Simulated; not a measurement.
# Sb_N in AlN (F-43m), charge −1, part 2 of 2

How does the lattice of AlN (F-43m) respond to Sb_N at charge −1, and which states lie at the filling edge? The model is a cell of 54 host atoms with 1 N taken out and 1 Sb put in.

Plane-wave PAW DFT, r2SCAN; relaxation and single points of a defect supercell at fixed charge in a uniform background.

So far: The structure; Relaxing the atoms, r2SCAN.

## Step 2: Relaxing the atoms, r2SCAN (continued)

Level of this step: plane-wave PAW DFT, r2SCAN; relaxation of all atoms of a defect supercell at fixed charge in a uniform background; PAW set soft_1.

The steps of the relaxation:

| step | energy less that of the first step (eV) | largest force component (eV/Å) |
| --- | --- | --- |
| 1 | 0.0000 | 13.1669 |
| 2 | -10.6671 | 5.6615 |
| 3 | -13.1322 | 6.8620 |
| 4 | -15.6487 | 1.9061 |
| 5 | -15.9668 | 0.5969 |
| 6 | -16.1386 | 0.4992 |
| 7 | -15.5658 | 2.0560 |
| 8 | -16.2192 | 0.1737 |
| 9 | -16.2256 | 0.0770 |
| 10 | -16.2261 | 0.0203 |
| 11 | -16.2262 | 0.0050 |

Relaxation step 7 was tried and not accepted.

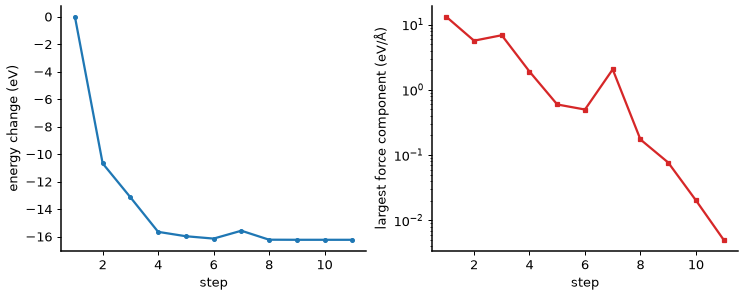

Energy and largest force along the relaxation.

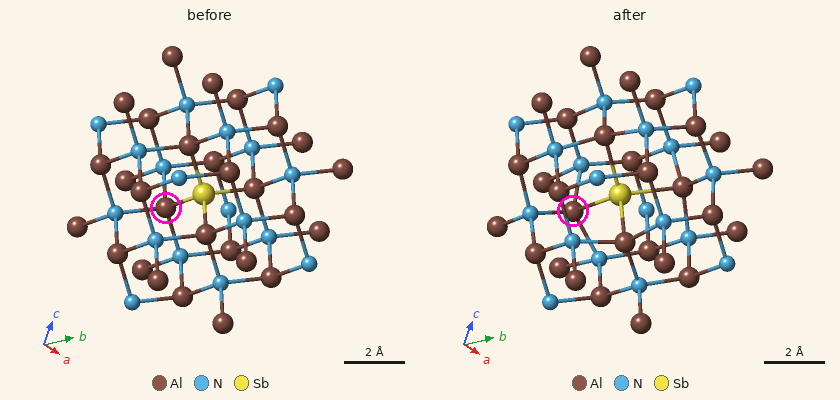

Before and after: the atoms that start within 5 Å of the centre. Al27, which moves most, is ringed if it is among them.

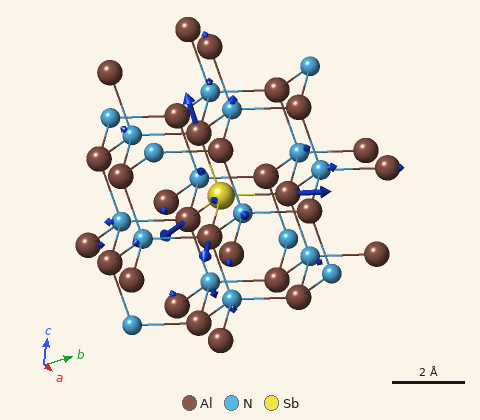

Displacements in the relaxation from the typed sites near the centre, exaggerated, the mean shift taken out; the longest in the cell stands for 0.53 Å.

The atoms that moved most (Å, from the sites as typed, ahead of the random displacement, the mean shift of all atoms taken out):

| atom | dx | dy | dz | length |
| --- | --- | --- | --- | --- |
| Al27 | -0.306 | -0.306 | -0.306 | 0.530 |
| Al29 | 0.231 | 0.231 | -0.207 | 0.387 |
| Al33 | 0.231 | -0.207 | 0.231 | 0.386 |
| Al45 | -0.206 | 0.230 | 0.231 | 0.386 |
| N30 | 0.081 | 0.080 | -0.004 | 0.114 |
| N34 | 0.080 | -0.004 | 0.080 | 0.114 |
| N46 | -0.004 | 0.080 | 0.080 | 0.113 |
| N10 | 0.063 | -0.064 | -0.064 | 0.110 |

The largest force component ends at 0.0050 eV/Å, within the tolerance of 0.02 eV/Å. The energy fell by 16.23 eV, counted from the randomly displaced start.

Neighbours of Sb28 at the end:

| atom | distance (Å) |
| --- | --- |
| Al29 | 2.308 |
| Al33 | 2.308 |
| Al45 | 2.308 |
| Al27 | 2.337 |
| N10 | 3.112 |
| N22 | 3.113 |
| N26 | 3.113 |
| N12 | 3.173 |
| N16 | 3.173 |
| N24 | 3.173 |
| N32 | 3.174 |
| N40 | 3.174 |
| N44 | 3.174 |

## Step 3: Single point on the relaxed structure

The relaxed structure is kept and the sampling changed to a 2×2×2 shifted mesh. This run also reports how far each state near the gap is spread, and the spin density at the nuclei.

The sampling is now a 2×2×2 shifted mesh.

File qm1_M1.point/input.yaml:

```yaml
crystal:
  checkpoint: "../qm1_M1.relax.run"
  host: checkpoint
total_charge: -1
basis:
  ecutwfc: 500
  xc_grid: 2
hamiltonian:
  xc: r2scan
  pseudopotentials: { kind: paw, paw: { folder: soft_1 } }
kpoints:
  mp_grid: { grid: [2, 2, 2], shift: [0.5, 0.5, 0.5] }
magnetization:
  spin_polarized: true
  initial_magnetization: 1
  spin_locking: { lock_magnetization: hard }
scf:
  occupations: { method: fermi_dirac, width: 0.01 }
  max_iter: 80
output:
  forces: true
  eigenvalues: true
  charged_corrections:
    epsilon: 4.64
    static_epsilon: 8.51
    defect_position: [0.416667, 0.416667, 0.416667]
  eigenstates: { localisation: true }
  populations: true
  efg: {}
  band_densities: [{ bands: [v1, v1] }, { bands: [c1, c1] }]
  write_density: true
  write_potential: true
  volumetric_format: npy
checkpoint:
  read: "../qm1_M1.relax.run"
  write: "../qm1_M1.point.run"
  compress: false
  write_wavefunctions: false
  write_every: 100000
```

Started as:

```console
dft run input.yaml --threads 4 --pin off --max-ram 7536MiB --backend cpu --events-out ev --progress --plain --runs-dir out
```

Numbers of over 12 decimals in the logs are rounded to 6 here.

The log of the run:

```text
[...]
crystal.checkpoint: the structure is that of <dir>, a `relax` run, at its step 11: its result, under r2scan at a charge of -1 e; 54 atoms read, 0 with a starting moment; crystal.structure_sha256 for this input is
Sb: output.efg is read without spin–orbit coupling, which moves field gradients at and beside such atoms by some per cent and up to a factor of two; PAW files take it under magnetization.noncollinear and magnetization.spin_orbit
[...]
Crystal: 54 atoms, lattice volume = 563.102 Å³
Basis set: ecut = 500 eV, 14331 PW (Γ), exchange–correlation on 144×144×144 points (8 copies of the dense FFT grid, shifted against one another)
Bands: 168, of which v1, the nominal top of the filled ones, is band 114 counted from 1 (113 counted from 0)
Symmetry: 1 space group operations
[...]
k-points: 4 of 8 (time reversal used)
[...]
Stability of the state it starts from, as read at its close in the collinear treatment: not read, because the mixer in use, unlike msr1, does not test its closes by its own steps (another_mixer); its run was given moments
Starting moments: Σ|m| = 1 μB on 54 of 54 sites; this step starts from the density that it was given
[...]
SCF iter  11: F=-31160.331928 eV  HF=-31160.331928 eV  |F-HF|=2.33e-9  |Δ(HF+E_count)|=   8.46e-9  Δρ=6.42e-7 (↑6.28e-7 ↓6.42e-7)  dr2=6.39e-9  dr2_τ=6.09e-11  dr2_m=1.32e-10  M=1.000 μB ∫|m|=1.083 μB  ethr=1.29e-11  ⟨swp⟩=6.4  Hψ=5878  notcnv=0
SCF 1 converged in 11 iterations: F = -31160.331928 eV  dr2 = 6.39e-9
[...]
this state was not tested for a lower state beside it, because the mixer in use, unlike msr1, does not test its closes by its own steps (another_mixer; see scf.mixing.algorithm and scf.lower_state_search)
SCF converged after 11 iterations
Magnetization: 1.0000 μB (114.0000 up, 113.0000 down)
Absolute magnetization: 1.0875 μB (∫|ρ↑−ρ↓|, with the PAW one-centre terms)
[...]
Per-site moments (μB) at R_I (Å): [(0.00052108, 0.780114), (0.00071131, 0.781920), (0.00141856, 0.749213), [... 51 left out ...]
Free energy (F): -31160.331928 eV
[...]
Internal energy: -31160.331928 eV  (E = F + TS)
E sigma→0 (E₀):  -31160.331928 eV
Fermi energy:    10.912759 (↑ 11.046592, ↓ 10.277007) eV
[...]
--- Forces (eV/Å), atoms counted from 1 ---
  atom   1  Al     0.04662155     0.04651762     0.04615378
  atom   2  N     -0.03227400    -0.03207087    -0.03220197
  [... 7 atoms left out ...]
  atom  10  N     -0.12151642     0.00405166     0.00321746
  [... 1 atom left out ...]
  atom  12  N     -0.08847594    -0.12061337    -0.00243929
  [... 3 atoms left out ...]
  atom  16  N     -0.08708210    -0.00268483    -0.12149042
  [... 7 atoms left out ...]
  atom  24  N     -0.12112633    -0.08912298    -0.00111427
  [... 2 atoms left out ...]
  atom  27  Al     0.10265355     0.10549624     0.10343707
  atom  28  Sb     0.00959095     0.01297231     0.01529935
  atom  29  Al     0.09729027     0.10029304    -0.00305792
  [... 2 atoms left out ...]
  atom  32  N     -0.12166983    -0.00371381    -0.08638749
  atom  33  Al     0.09796991    -0.00122932     0.09825539
  [... 11 atoms left out ...]
  atom  45  Al    -0.00306071     0.09980542     0.09770722
  [... 9 atoms left out ...]
  max |Σ_I F_I| component: 1.86e-2 eV/Å
--- PAW observables at the nuclei: V_zz in 10²¹ V/m², potentials from the cell's mean, atoms counted from 1 ---
  [... 18 lines on atoms farther from the defect left out ...]
  atom  10  N  V_zz =    -2.567712   η = 0.3390   by run symmetry: allowed
            electrostatic potential = -517.649861 V   contact ρ = 1411.343400 e/Å³   contact ρ_s (e/Å³): all electrons +0.506468, valence +0.528286
  [... 2 lines on atoms farther from the defect left out ...]
  atom  12  N  V_zz =    -2.515815   η = 0.4994   by run symmetry: allowed
[...]
atom  16  N  V_zz =    -2.515371   η = 0.4991   by run symmetry: allowed
[...]
atom  24  N  V_zz =    -2.514725   η = 0.5003   by run symmetry: allowed
[...]
atom  27  Al V_zz =    -1.058169   η = 0.0040   by run symmetry: allowed
[...]
atom  28  Sb V_zz =    -0.485212   η = 0.0400   by run symmetry: allowed
[...]
atom  29  Al V_zz =    +0.818642   η = 0.6762   by run symmetry: allowed
[...]
atom  32  N  V_zz =    -2.514061   η = 0.5000   by run symmetry: allowed
[...]
atom  33  Al V_zz =    +0.819424   η = 0.6721   by run symmetry: allowed
[...]
atom  45  Al V_zz =    +0.816593   η = 0.6750   by run symmetry: allowed
[...]
--- Charged-cell corrections in eV (Makov–Payne, q = -1.000 e, ε = 4.640 of the electrons, 8.510 with the ions) ---
[...]
E_corr1          = +0.542727  (monopole, q²α_M/2εL)
  F Makov-Payne    = n/a  (the rows are of the electrons' constant alone; dft place-levels tells what screens the charge)
[...]
--- Band table (eV; the first three rows and the last of 8) ---
[...]
[... further k-points left out ...]
--- Löwdin populations: 54 sites ---
  site symbol       q [e]    m [muB]
     0     Al      1.8999     0.0032
     1      N      6.0455     0.0024
  [... 7 atoms left out ...]
     9      N      6.0780     0.0436
  [... 1 atom left out ...]
    11      N      6.0701     0.0021
  [... 3 atoms left out ...]
    15      N      6.0701     0.0021
  [... 7 atoms left out ...]
    23      N      6.0700     0.0021
  [... 2 atoms left out ...]
    26     Al      2.2096     0.2001
    27     Sb     15.1938     0.0088
    28     Al      2.1152     0.0061
  [... 2 atoms left out ...]
    31      N      6.0701     0.0021
    32     Al      2.1152     0.0061
  [... 11 atoms left out ...]
    44     Al      2.1153     0.0061
  [... 9 atoms left out ...]
  spilling = 0.008378 (of n_electrons = 227.000000)
--- Band densities, each state counted as filled ---
  window                                       electrons  max residual (eV)  cut levels
  bands: [v1, v1]                    1.000000 + 1.000000             1.9e-4           0
  bands: [c1, c1]                    1.000000 + 1.000000             3.9e-4           1
```

Elapsed: 1.7 min, on 4 threads of Arm Neoverse V2, shared host; peak memory 3 GiB; 6.7 min of CPU time.

Under r2SCAN at a 2×2×2 shifted mesh the largest force component on this structure is 0.12 eV/Å, so it isn't at rest in these settings.

States next to the filling edge at the first k-point, on the run's own zero (eigenstates.tsv). The participation number counts the atoms that a state is spread over, of 54; bands count from 0.

| spin | band | energy (eV) | occupation | participation | largest share on | share |
| --- | --- | --- | --- | --- | --- | --- |
| down | 107 | 6.869 | 1.00 | 28.3 | N54 | 0.08 |
| down | 108 | 7.039 | 1.00 | 20.8 | N10 | 0.11 |
| down | 109 | 7.040 | 1.00 | 20.8 | N22 | 0.09 |
| down | 110 | 8.988 | 1.00 | 6.5 | Sb28 | 0.34 |
| down | 111 | 9.217 | 1.00 | 6.4 | Sb28 | 0.34 |
| down | 112 | 9.217 | 1.00 | 6.4 | Sb28 | 0.34 |
| down | 113 | 11.749 | 0.00 | 37.6 | Al27 | 0.07 |
| down | 114 | 12.078 | 0.00 | 37.9 | Al29 | 0.06 |
| down | 115 | 12.078 | 0.00 | 37.9 | Al45 | 0.07 |
| down | 116 | 12.366 | 0.00 | 32.8 | Al27 | 0.09 |
| down | 117 | 12.862 | 0.00 | 36.2 | Al1 | 0.06 |
| up | 108 | 7.015 | 1.00 | 21.7 | N10 | 0.09 |
| up | 109 | 7.016 | 1.00 | 21.7 | N22 | 0.08 |
| up | 110 | 8.950 | 1.00 | 6.7 | Sb28 | 0.33 |
| up | 111 | 9.210 | 1.00 | 6.4 | Sb28 | 0.34 |
| up | 112 | 9.211 | 1.00 | 6.4 | Sb28 | 0.34 |
| up | 113 | 10.415 | 1.00 | 12.6 | Al27 | 0.20 |
| up | 114 | 11.991 | 0.00 | 37.7 | Al29 | 0.05 |
| up | 115 | 12.023 | 0.00 | 37.3 | Al29 | 0.06 |
| up | 116 | 12.024 | 0.00 | 37.1 | Al45 | 0.07 |
| up | 117 | 12.800 | 0.00 | 34.1 | Al1 | 0.06 |
| up | 118 | 12.913 | 0.00 | 44.1 | Al29 | 0.05 |

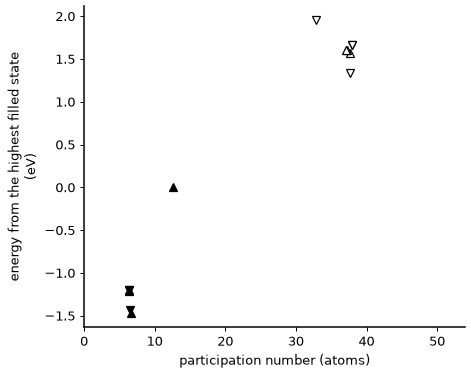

States next to the filling edge at the first k-point: energy against spread. Filled marks are occupied, open marks empty; triangles up and down are the spins.

Under r2SCAN at the first k-point of a 2×2×2 shifted mesh, the highest filled state is spin up, spread over 13 of 54 atoms, and the lowest empty one, 1.33 eV above it, is spin down, spread over 38 of 54 atoms.

Valence electrons by atom (Löwdin), nearest atoms first, with the excess over far atoms of the same element, which can also hold differences between inequivalent host sites (the log counts sites from 0):

| atom | distance from the centre (Å) | electrons | excess |
| --- | --- | --- | --- |
| Sb28 | 0.08 | 15.194 | - |
| Al33 | 2.27 | 2.115 | 0.199 |
| Al29 | 2.28 | 2.115 | 0.199 |
| Al45 | 2.29 | 2.115 | 0.199 |
| Al27 | 2.42 | 2.210 | 0.293 |
| N16 | 3.16 | 6.070 | 0.015 |
| N12 | 3.16 | 6.070 | 0.015 |
| N10 | 3.17 | 6.078 | 0.023 |

The atoms' spheres hold 0.28 of the 1 μB, none over 0.04 μB.

Isotropic hyperfine couplings from the contact spin densities (Fermi contact term with core polarisation, no dipolar part), the largest:

| atom | isotope | distance from the centre (Å) | contact spin density (e/Å³) | A (MHz) |
| --- | --- | --- | --- | --- |
| Al27 | 27Al | 2.42 | 1.18 | 204.5 |
| Sb28 | 121Sb | 0.08 | 0.317 | 50.6 |
| N26 | 14N | 3.18 | 0.507 | 24.3 |
| N22 | 14N | 3.18 | 0.507 | 24.3 |
| N10 | 14N | 3.17 | 0.506 | 24.2 |
| N20 | 14N | 5.33 | 0.359 | 17.2 |
| N8 | 14N | 5.32 | 0.359 | 17.2 |
| N4 | 14N | 5.32 | 0.359 | 17.2 |
| Al31 | 27Al | 3.62 | 0.0339 | 5.9 |
| Al23 | 27Al | 3.62 | 0.0339 | 5.9 |

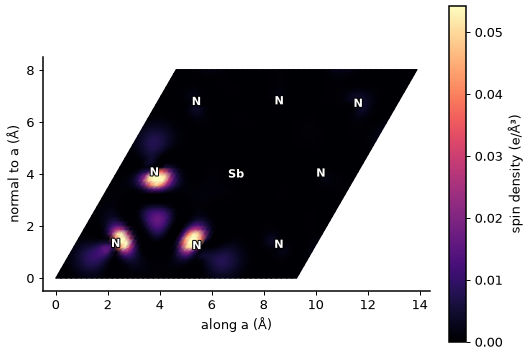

Spin density in the ac plane at fractional y = 0.417, through the centre, with atoms of N and Sb within 0.45 Å of it.

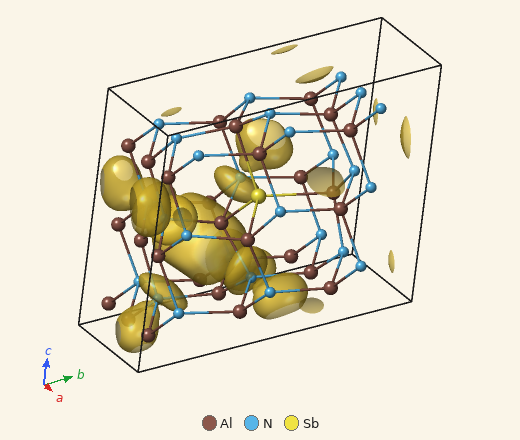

Surface of spin density = 0.0056 e/Å³, which holds about 70 % of the integral of its size.

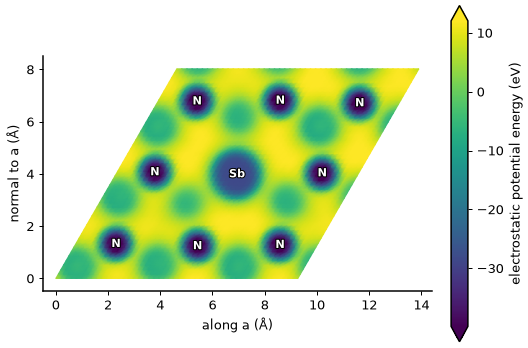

Electrostatic potential energy in the ac plane at fractional y = 0.417, through the centre, with atoms of N and Sb within 0.45 Å of it. With pseudopotentials it is smooth inside the atoms' cores, unlike the true potential.

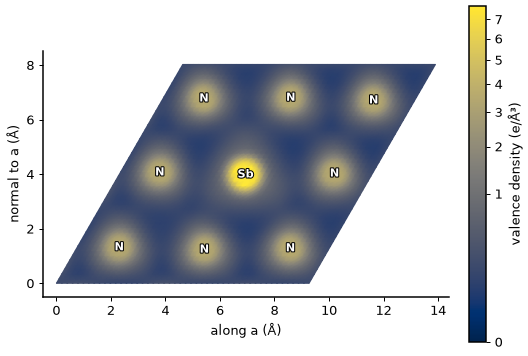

Valence density in the ac plane at fractional y = 0.417, through the centre, with atoms of N and Sb within 0.45 Å of it. It is the smooth field of the valence electrons, not physical close to the nuclei. The colour scale is stretched toward low values.

From the caveats of place-levels on the r2SCAN run of this state at a 2×2×2 shifted mesh, each cut to its opening words:

- charge −1 (1 μB): its alignment with the host at atomic sites is doubtful: the mean over the far sites moves by +0.2696 eV from their farther parts to their nearer, more than [...]
- charge −1 (1 μB): flagged: stability check not made

## Step 4: What came out

| Quantity | Value |
| --- | --- |
| charge | −1 |
| total moment | 1.00 μB, locked in the input |
| energy gained in the first finished relaxation of this state as set up | 16.23 eV, from the randomly displaced start |
| largest displacement from the ideal sites | 0.53 Å |
| neighbours of Sb28 | Al 2.31, Al 2.31, Al 2.31, Al 2.34, N 3.11, N 3.11, N 3.11 Å |
| move of Sb28 off its site | 0.08 Å |
| highest filled state at the first k-point | spin up, spread over 13 of 54 atoms |
| lowest empty state at the first k-point | 1.33 eV above it, spin down, spread over 38 of 54 atoms |

What this shows: At charge −1 the cell relaxes by 16.23 eV from its start (a figure that depends in part on that start) in its first finished relaxation; after the last one (r2SCAN) atoms stand up to 0.53 Å from the ideal sites; at the first k-point the highest filled state is spread over 13 of 54 atoms and the lowest empty one lies 1.33 eV above it. place-levels (r2SCAN) holds charge −1 at 1 μB, and puts (0/−1) at 4.08 eV above the valence top, with a gap of 3.92 eV. The energy fell by 16.226 eV from the randomly displaced start; against the sites as typed, Al27 ends farthest off, by 0.53 Å, once the mean shift is taken out. Against a neutral run at the same places, place-levels reads the difference in charge as narrow (1.25 Å where it is widest against the cell, wide from 1.31 Å); the carrier so read can be that of either run. Under r2SCAN the spin or a carrier reads as spread out; as far as it is, those hyperfine couplings shrink as the cell grows and aren't those of a centre alone. Keep in mind: r2SCAN makes the gap too small and tends to spread out bound carriers; spin–orbit coupling, which can matter with heavy atoms, is left out; force components of up to 0.12 eV/Å remain in a run at the final settings.

[Logs are printed without paths, hosts, clocks, repeated set-up lines and the standing remarks that a program may print on its own settings, such as how far it seeks lower states.]

[Hosts, paths, dates, database ids (printed as entryN), source tags and the programs' standing remarks are cut or masked in the printed files.]

[A defect's name tells the site on which it was built; relaxed atoms can leave that site.]

[For some hosts the program warned that the k-mesh of the response run may be too coarse for force constants and the static dielectric constant; such warnings are not shown here.]
